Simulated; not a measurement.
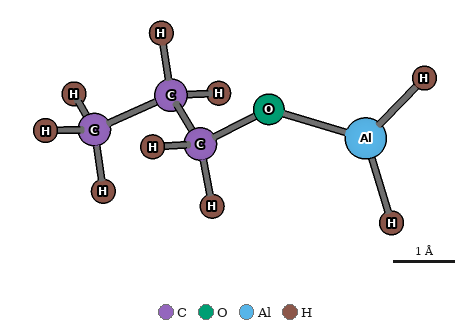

Figure 1. The input geometry (ball-and-stick view, seen at a tilt). Sticks mark near contacts. Bond lengths as drawn: Al–H 1.58 to 1.59 Å, Al–O 1.69 Å, C–C 1.52 Å, C–H 1.09 to 1.10 Å and C–O 1.40 Å.

## Molecular dynamics of C$_{3}$H$_{9}$AlO

The run: molecular dynamics of C$_{3}$H$_{9}$AlO, SMILES CCC[O][AlH2]. Method and program: RKS revPBE/6-31G*.

The geometry comes from this level: PBE0-D4/def2-TZVP.

Log
```
Functional definition: revPBE
  name "revPBE"
  cite "Zhang & Yang, Phys. Rev. Lett. 80, 890 (1998) doi:10.1103/PhysRevLett.80.890"
  cite "Perdew, Burke & Ernzerhof, Phys. Rev. Lett. 77, 3865 (1996) doi:10.1103/PhysRevLett.77.3865"
  parameter kappa = 1.245
  parameter beta = 0.06672455060314922
  exchange = pbe_x(kappa = kappa, mu = beta*pi^2/3)
  correlation = pbe_c(beta = beta)
1244 factors; their error is unknown
mean field evaluation 1: about -11888.0689 eV, gradient 6.9e1 eV
mean field evaluation 2: about -11832.3703 eV, gradient 1.6e2 eV
mean field evaluation 4: about -11898.6555 eV, gradient 9.8e0 eV
mean field evaluation 8: about -11898.8836 eV, gradient 2.9e-1 eV
mean field evaluation 16: about -11898.8086 eV, gradient 1.6e-4 eV
mean field -11898.80857793 eV, -437.2731499368 hartree, gradient 1.7e-5 eV, S^2 0.000000; 0 other end points of the search recorded, 0 dependent functions left out
the calculation of the forces begins
reference -11898.80863392 eV, -437.2731519943 hartree; 24, 24 occupied and 73, 73 virtual orbitals, 1244 factors
md step     0: t =     0.00 fs  T =   928.6 K  F+E_penalty+E_count = -11898.80857793 eV  E_kin = 1.680380 eV  (28 SCF iters)
these checks for a lower state are left out or cut short: starts, cluster_reference, orbital_swaps, neighbouring_geometries, increment
1244 factors; their error is unknown
mean field -11898.76529821 eV, -437.2715594363 hartree, gradient 2.0e-5 eV, S^2 0.000000; 0 other end points of the search recorded, 0 dependent functions left out
the calculation of the forces begins
reference -11898.76535426 eV, -437.2715614961 hartree; 24, 24 occupied and 73, 73 virtual orbitals, 1244 factors
md step     1: t =     0.50 fs  T =   857.3 K  F+E_penalty+E_count = -11898.76529821 eV  E_kin = 1.551382 eV  (29 SCF iters)
[... from here on the SCF iterations and repeated set-up lines of each step are left out, up to the last step ...]
md step     2: t =     1.00 fs  T =   783.2 K  F+E_penalty+E_count = -11898.66411621 eV  E_kin = 1.417277 eV  (29 SCF iters)
md step     3: t =     1.50 fs  T =   708.6 K  F+E_penalty+E_count = -11898.52723093 eV  E_kin = 1.282332 eV  (29 SCF iters)
md step     4: t =     2.00 fs  T =   667.0 K  F+E_penalty+E_count = -11898.36895324 eV  E_kin = 1.207059 eV  (30 SCF iters)
md step     5: t =     2.50 fs  T =   594.0 K  F+E_penalty+E_count = -11898.20292105 eV  E_kin = 1.074939 eV  (29 SCF iters)
md step     6: t =     3.00 fs  T =   466.5 K  F+E_penalty+E_count = -11898.04086288 eV  E_kin = 0.844129 eV  (29 SCF iters)
md step     7: t =     3.50 fs  T =   404.1 K  F+E_penalty+E_count = -11897.89791666 eV  E_kin = 0.731274 eV  (29 SCF iters)
md step     8: t =     4.00 fs  T =   316.9 K  F+E_penalty+E_count = -11897.79049698 eV  E_kin = 0.573557 eV  (29 SCF iters)
md step     9: t =     4.50 fs  T =   261.7 K  F+E_penalty+E_count = -11897.72922130 eV  E_kin = 0.473667 eV  (31 SCF iters)
md step    10: t =     5.00 fs  T =   260.6 K  F+E_penalty+E_count = -11897.71038483 eV  E_kin = 0.471617 eV  (30 SCF iters)
md step    11: t =     5.50 fs  T =   293.2 K  F+E_penalty+E_count = -11897.72585550 eV  E_kin = 0.530602 eV  (29 SCF iters)
md step    12: t =     6.00 fs  T =   346.1 K  F+E_penalty+E_count = -11897.76801964 eV  E_kin = 0.626397 eV  (30 SCF iters)
md step    13: t =     6.50 fs  T =   396.5 K  F+E_penalty+E_count = -11897.82225022 eV  E_kin = 0.717509 eV  (29 SCF iters)
md step    14: t =     7.00 fs  T =   435.8 K  F+E_penalty+E_count = -11897.87340837 eV  E_kin = 0.788720 eV  (29 SCF iters)
md step    15: t =     7.50 fs  T =   451.8 K  F+E_penalty+E_count = -11897.90966637 eV  E_kin = 0.817531 eV  (29 SCF iters)
md step    16: t =     8.00 fs  T =   459.8 K  F+E_penalty+E_count = -11897.93154064 eV  E_kin = 0.832064 eV  (29 SCF iters)
md step    17: t =     8.50 fs  T =   464.5 K  F+E_penalty+E_count = -11897.95376374 eV  E_kin = 0.840664 eV  (29 SCF iters)
md step    18: t =     9.00 fs  T =   510.2 K  F+E_penalty+E_count = -11897.99440055 eV  E_kin = 0.923249 eV  (29 SCF iters)
md step    19: t =     9.50 fs  T =   537.6 K  F+E_penalty+E_count = -11898.05886260 eV  E_kin = 0.972887 eV  (29 SCF iters)
md step    20: t =    10.00 fs  T =   596.4 K  F+E_penalty+E_count = -11898.13691044 eV  E_kin = 1.079264 eV  (29 SCF iters)
md step    21: t =    10.50 fs  T =   634.9 K  F+E_penalty+E_count = -11898.21461219 eV  E_kin = 1.148993 eV  (29 SCF iters)
md step    22: t =    11.00 fs  T =   688.7 K  F+E_penalty+E_count = -11898.27464456 eV  E_kin = 1.246239 eV  (30 SCF iters)
md step    23: t =    11.50 fs  T =   665.7 K  F+E_penalty+E_count = -11898.30150953 eV  E_kin = 1.204682 eV  (30 SCF iters)
md step    24: t =    12.00 fs  T =   635.0 K  F+E_penalty+E_count = -11898.29228989 eV  E_kin = 1.149067 eV  (29 SCF iters)
md step    25: t =    12.50 fs  T =   623.6 K  F+E_penalty+E_count = -11898.24353825 eV  E_kin = 1.128507 eV  (29 SCF iters)
md step    26: t =    13.00 fs  T =   553.3 K  F+E_penalty+E_count = -11898.16524290 eV  E_kin = 1.001311 eV  (31 SCF iters)
md step    27: t =    13.50 fs  T =   501.0 K  F+E_penalty+E_count = -11898.07428756 eV  E_kin = 0.906688 eV  (31 SCF iters)
md step    28: t =    14.00 fs  T =   422.0 K  F+E_penalty+E_count = -11897.98860633 eV  E_kin = 0.763714 eV  (31 SCF iters)
md step    29: t =    14.50 fs  T =   375.0 K  F+E_penalty+E_count = -11897.92301693 eV  E_kin = 0.678623 eV  (32 SCF iters)
these checks for a lower state are left out or cut short: starts, cluster_reference, orbital_swaps, neighbouring_geometries, increment
1244 factors; their error is unknown
mean field -11897.87359783 eV, -437.2387900518 hartree, gradient 1.3e-5 eV, S^2 0.000000; 0 other end points of the search recorded, 0 dependent functions left out
the calculation of the forces begins
reference -11897.87365412 eV, -437.2387921205 hartree; 24, 24 occupied and 73, 73 virtual orbitals, 1244 factors
1244 factors; their error is unknown
mean field evaluation 256: about -11897.8736 eV, gradient 1.3e-5 eV
mean field -11897.87359783 eV, -437.2387900518 hartree, gradient 1.3e-5 eV, S^2 0.000000; 1 other end points of the search recorded, 0 dependent functions left out
the calculation of the forces begins
reference -11897.87365412 eV, -437.2387921205 hartree; 24, 24 occupied and 73, 73 virtual orbitals, 1244 factors
md step    30: t =    15.00 fs  T =   365.7 K  F+E_penalty+E_count = -11897.87359783 eV  E_kin = 0.661857 eV  (49 SCF iters)
```

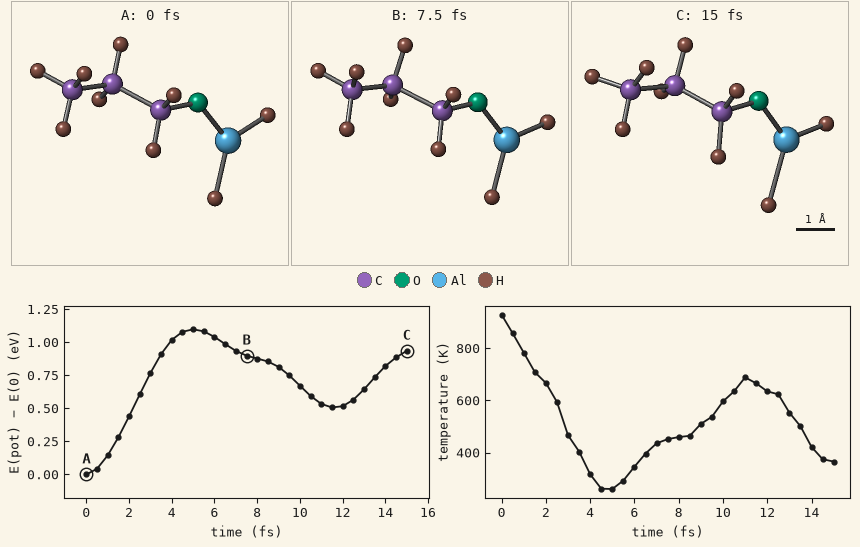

Figure 2. Frames of the molecular dynamics (ball-and-stick, seen at a tilt) above the curves, on which the letters mark them. The trajectory kept here has 31 frames over 15 fs. The temperature starts at 929 K, ranges from 261 to 929 K and averages 530 K over the second half. The potential energy ends 0.935 eV above its first value. After an unweighted best fit of the last frame on the first, the root-mean-square displacement is 0.16 Å, and H6 has moved furthest (0.28 Å).

```
Total energy: -11897.87365412 eV, -437.2387921205 hartree
Atom 0 at    -1.170317     0.885265     1.687889 Å, force     1.529466     0.535055    -0.113327 eV/Å
Atom 1 at     0.072400     0.365256     0.866102 Å, force     0.794349     1.311669     1.965866 eV/Å
Atom 2 at    -0.310706    -0.636103    -0.205678 Å, force     0.320775     0.217814    -1.752681 eV/Å
Atom 3 at     0.959746    -1.058364    -0.778182 Å, force    -0.679270    -0.484852     0.783083 eV/Å
Atom 4 at     1.587555    -0.794698    -2.314064 Å, force    -1.008204     1.514152    -2.412133 eV/Å
Atom 5 at    -0.957453     1.773198     2.384424 Å, force     0.178948    -1.470817    -0.304982 eV/Å
Atom 6 at    -1.470095    -0.059795     2.182510 Å, force    -0.953337     0.789872     0.326209 eV/Å
Atom 7 at    -1.874716     1.347074     0.992671 Å, force    -0.757483    -0.483784    -0.222617 eV/Å
Atom 8 at     0.738170    -0.204315     1.574233 Å, force    -0.471628     0.071955    -0.211034 eV/Å
Atom 9 at     0.803357     1.204166     0.612505 Å, force    -1.062870    -0.602826    -0.740350 eV/Å
Atom 10 at    -0.694838    -1.570469     0.301383 Å, force    -0.425008     0.791945    -0.589873 eV/Å
Atom 11 at    -1.035442    -0.203017    -1.086334 Å, force     1.231764    -0.974243     2.030390 eV/Å
Atom 12 at     0.604109     0.198875    -3.474635 Å, force     0.834757    -0.924394     1.115498 eV/Å
Atom 13 at     2.968090    -1.318888    -2.828495 Å, force     0.467740    -0.291546     0.125952 eV/Å
Dipole moment:    -0.124892     0.008293     0.229863 e Å
```

Trajectory as extended XYZ (Å, eV, eV/Å), 7 of the 31 frames kept, from step=0 to step=30
```
14
Properties=species:S:1:pos:R:3:forces:R:3 step=0 time_fs=0.0 energy=-11898.80858 temperature=928.6
C    -1.1852    0.9107    1.6215   -0.1218   0.0782   0.1069
C     0.0652    0.4227    0.9116    0.1311   0.0899   0.1019
C    -0.2524   -0.5654   -0.1925   -0.3564   0.0371  -0.0653
O     0.9146   -1.0529   -0.7948    0.3326  -0.4820   0.6322
Al    1.5839   -0.8962   -2.3350    0.2995   0.1033  -0.7730
H    -0.9407    1.6231    2.4117    0.0754   0.2659   0.2976
H    -1.7290    0.0808    2.0814   -0.2139  -0.2828   0.1805
H    -1.8685    1.4086    0.9277   -0.2622   0.1888  -0.2309
H     0.7460   -0.0587    1.6204    0.2537  -0.1565   0.2633
H     0.6105    1.2696    0.4803    0.2081   0.3006  -0.1470
H    -0.8087   -1.4131    0.2289   -0.1991  -0.3172   0.1362
H    -0.9127   -0.0869   -0.9323   -0.2631   0.1549  -0.2473
H     0.7945   -0.0604   -3.4270   -0.1377   0.1551  -0.2276
H     2.9696   -1.6111   -2.5729    0.2539  -0.1354  -0.0275
14
Properties=species:S:1:pos:R:3:forces:R:3 step=5 time_fs=2.5 energy=-11898.20292 temperature=594.0
C    -1.1766    0.8976    1.6234   -0.3778   2.0879   0.6480
C     0.0695    0.4318    0.9074    0.0976  -1.1121  -0.5845
C    -0.2223   -0.5754   -0.1987   -3.8646  -0.0983  -0.5417
O     0.9062   -1.0570   -0.7924    1.1170  -0.7239   0.4059
Al    1.5784   -0.8783   -2.3254    1.0224  -0.5664   0.0187
H    -0.9213    1.6143    2.4816   -0.3370  -0.2293  -1.2507
H    -1.7824    0.1776    2.1401    0.0712  -1.5895   0.4378
H    -1.9529    1.2935    0.9328    0.4713   0.7079   0.0536
H     0.6716   -0.1450    1.6222    0.6310   0.3176   0.1388
H     0.6751    1.1694    0.3472   -0.0353   0.6232   0.8624
H    -0.8162   -1.4221    0.2467    0.3687   0.0796  -0.0789
H    -1.0214   -0.1503   -0.9890    1.4263  -0.2631   1.1273
H     0.8333   -0.0752   -3.3292   -1.0224   1.0523  -1.3047
H     2.9587   -1.5364   -2.6578    0.4316  -0.2859   0.0680
14
Properties=species:S:1:pos:R:3:forces:R:3 step=10 time_fs=5.0 energy=-11897.71039 temperature=260.6
C    -1.1649    0.8912    1.6282   -1.5125   1.2527   1.5985
C     0.0705    0.4358    0.9005    0.8648  -2.0984  -0.7396
C    -0.2139   -0.5875   -0.2107   -4.8147  -0.2116   0.3393
O     0.9031   -1.0560   -0.7891    1.7556  -1.0416   0.2100
Al    1.5744   -0.8635   -2.3132    1.5951  -0.7469  -0.2665
H    -0.9099    1.5993    2.4956   -0.3714  -0.0202  -1.4408
H    -1.8296    0.1912    2.2162    1.3144  -0.8691  -0.4448
H    -1.9793    1.2170    0.9518    0.4482   1.1109  -0.0989
H     0.6260   -0.2201    1.6259    0.5584   0.9574  -0.3472
H     0.7408    1.1070    0.2717   -0.5627   0.5052   1.6561
H    -0.8061   -1.4279    0.2627    0.4871   0.0642  -0.1184
H    -1.0337   -0.2177   -0.9828    1.3405   0.0817   0.8275
H     0.8296   -0.0544   -3.2943   -1.1992   1.1980  -1.4266
H     2.9850   -1.4749   -2.7336    0.0964  -0.1821   0.2514
14
Properties=species:S:1:pos:R:3:forces:R:3 step=15 time_fs=7.5 energy=-11897.90967 temperature=451.8
C    -1.1537    0.8881    1.6403   -2.4868  -0.3172   0.0805
C     0.0753    0.4264    0.8934    0.5995  -2.2240  -0.5735
C    -0.2264   -0.6048   -0.2197   -2.3243  -0.0030   2.0659
O     0.9082   -1.0526   -0.7799    2.2064  -1.2524  -0.1975
Al    1.5760   -0.8481   -2.3047    1.0112   0.1796  -1.5682
H    -0.9237    1.5849    2.4278    0.1656   1.2514   0.1814
H    -1.8020    0.1520    2.2687    1.5919  -0.1494  -1.0193
H    -1.9769    1.2187    0.9514    0.6425   0.7147   0.2666
H     0.6056   -0.2458    1.6063    0.7351   0.7686  -0.0997
H     0.7919    1.0788    0.3060   -0.7026   0.5635   1.4121
H    -0.7625   -1.4309    0.2593   -0.1262  -0.6698   0.3534
H    -0.9569   -0.2768   -0.9295   -0.7666   1.0498  -1.1488
H     0.7922    0.0296   -3.3626   -0.3162   0.1794  -0.1652
H     3.0190   -1.4146   -2.7878   -0.2295  -0.0912   0.4125
14
Properties=species:S:1:pos:R:3:forces:R:3 step=20 time_fs=10.0 energy=-11898.13691 temperature=596.4
C    -1.1519    0.8833    1.6604   -1.5401  -0.4544  -1.2852
C     0.0795    0.4087    0.8859   -0.6382  -1.7981   0.0182
C    -0.2510   -0.6213   -0.2198   -0.1806  -0.2805   2.7009
O     0.9173   -1.0520   -0.7742    1.8145  -1.1707  -0.1288
Al    1.5796   -0.8311   -2.2997    0.1384   1.0750  -2.5145
H    -0.9378    1.6424    2.3649    0.4400   1.3665   0.9473
H    -1.7048    0.1021    2.2600    0.8045   0.0028  -0.5543
H    -1.9421    1.2597    0.9574    0.3691   0.1533   0.3110
H     0.6219   -0.2292    1.5724    0.9193  -0.0620   0.6180
H     0.8136    1.0613    0.4101   -0.2077   1.1279   0.3124
H    -0.7332   -1.4738    0.2720   -0.3631  -0.4058   0.1624
H    -0.9145   -0.2782   -0.9371   -1.8292   1.2537  -1.8875
H     0.7091    0.1342   -3.4506    0.4593  -0.6846   0.8721
H     3.0193   -1.3549   -2.8245   -0.1862  -0.1232   0.4282
14
Properties=species:S:1:pos:R:3:forces:R:3 step=25 time_fs=12.5 energy=-11898.24354 temperature=623.6
C    -1.1627    0.8796    1.6750    0.9673   1.1223  -0.9348
C     0.0776    0.3877    0.8736   -0.5723  -0.7944   1.1739
C    -0.2812   -0.6317   -0.2112   -0.4271   0.2025  -0.3025
O     0.9371   -1.0544   -0.7746    0.5421  -0.8140   0.3796
Al    1.5830   -0.8134   -2.3042   -0.5700   1.4895  -2.6727
H    -0.9447    1.7271    2.3547    0.2423  -0.3944   0.1974
H    -1.5633    0.0310    2.2118   -0.5582  -0.3045   0.4249
H    -1.8902    1.3113    0.9789   -0.5185  -0.1954  -0.1665
H     0.6817   -0.2120    1.5640    0.2676  -0.1796   0.4107
H     0.8163    1.1068    0.5336   -0.2084   0.9256  -0.5492
H    -0.7039   -1.5382    0.2997   -0.3884   0.5119  -0.4493
H    -0.9649   -0.2285   -1.0385    0.2974  -0.3625   0.9978
H     0.6349    0.2064   -3.4927    0.7915  -0.9917   1.2006
H     2.9914   -1.3244   -2.8371    0.1349  -0.2152   0.2901
14
Properties=species:S:1:pos:R:3:forces:R:3 step=30 time_fs=15.0 energy=-11897.87360 temperature=365.7
C    -1.1703    0.8853    1.6879    1.5295   0.5351  -0.1133
C     0.0724    0.3653    0.8661    0.7943   1.3117   1.9659
C    -0.3107   -0.6361   -0.2057    0.3208   0.2178  -1.7527
O     0.9597   -1.0584   -0.7782   -0.6793  -0.4849   0.7831
Al    1.5876   -0.7947   -2.3141   -1.0082   1.5142  -2.4121
H    -0.9575    1.7732    2.3844    0.1789  -1.4708  -0.3050
H    -1.4701   -0.0598    2.1825   -0.9533   0.7899   0.3262
H    -1.8747    1.3471    0.9927   -0.7575  -0.4838  -0.2226
H     0.7382   -0.2043    1.5742   -0.4716   0.0720  -0.2110
H     0.8034    1.2042    0.6125   -1.0629  -0.6028  -0.7403
H    -0.6948   -1.5705    0.3014   -0.4250   0.7919  -0.5899
H    -1.0354   -0.2030   -1.0863    1.2318  -0.9742   2.0304
H     0.6041    0.1989   -3.4746    0.8348  -0.9244   1.1155
H     2.9681   -1.3189   -2.8285    0.4677  -0.2915   0.1260
```

This output came from the following input.

Input file
```yaml
crystal:
  periodic: [false, false, false]
  atoms:
    - {symbol: C, position_ang: [-1.185220, 0.910668, 1.621487]}
    - {symbol: C, position_ang: [0.065214, 0.422686, 0.911586]}
    - {symbol: C, position_ang: [-0.252447, -0.565396, -0.192527]}
    - {symbol: O, position_ang: [0.914591, -1.052945, -0.794834]}
    - {symbol: Al, position_ang: [1.583921, -0.896178, -2.334954]}
    - {symbol: H, position_ang: [-0.940728, 1.623060, 2.411672]}
    - {symbol: H, position_ang: [-1.728999, 0.080810, 2.081395]}
    - {symbol: H, position_ang: [-1.868518, 1.408579, 0.927669]}
    - {symbol: H, position_ang: [0.746044, -0.058705, 1.620387]}
    - {symbol: H, position_ang: [0.610481, 1.269603, 0.480303]}
    - {symbol: H, position_ang: [-0.808711, -1.413075, 0.228941]}
    - {symbol: H, position_ang: [-0.912671, -0.086916, -0.932312]}
    - {symbol: H, position_ang: [0.794545, -0.060393, -3.426980]}
    - {symbol: H, position_ang: [2.969595, -1.611100, -2.572930]}
basis:
  gaussian: {orbitals: "6-31G*"}
hamiltonian: {xc: {name: revPBE}}
md: {timestep: 0.5 fs, n_steps: 30, ensemble: nvt_langevin, temperature: 1000, initial_velocities: maxwell_boltzmann, friction: 0.01, seed: 643}
```

Launched with:
```bash
dft run in.yaml --threads 4 --pin off --events-out ev --progress --plain --max-ram 10444MiB
```

Results in brief

- outcome: finished
- mean temperature over the second half: 530 K
- trajectory: 30 steps, 15 fs
- ensemble: nvt_langevin
- temperature in the input: 1000 K
- time step: 0.5 fs
- potential energy (last step): −11897.8737 eV
- SCF solution under orbital rotations (last step): stable
- largest force (length of the vector) (last step): 3.021 eV/Å
- dipole moment (last step): 1.26 D
- hardware: 4 threads of Arm Neoverse V1, 23 GiB of memory available, shared host
- wall time: 40 s (CPU time 2.5 min)
- peak memory: 0.15 GiB

Notes

So short a trajectory is not equilibrated. The logged temperature at the start can lie below the typed one, since it is counted over all degrees of freedom. The temperature stays far from the 1000 K of the thermostat over the second half: the run isn't equilibrated.
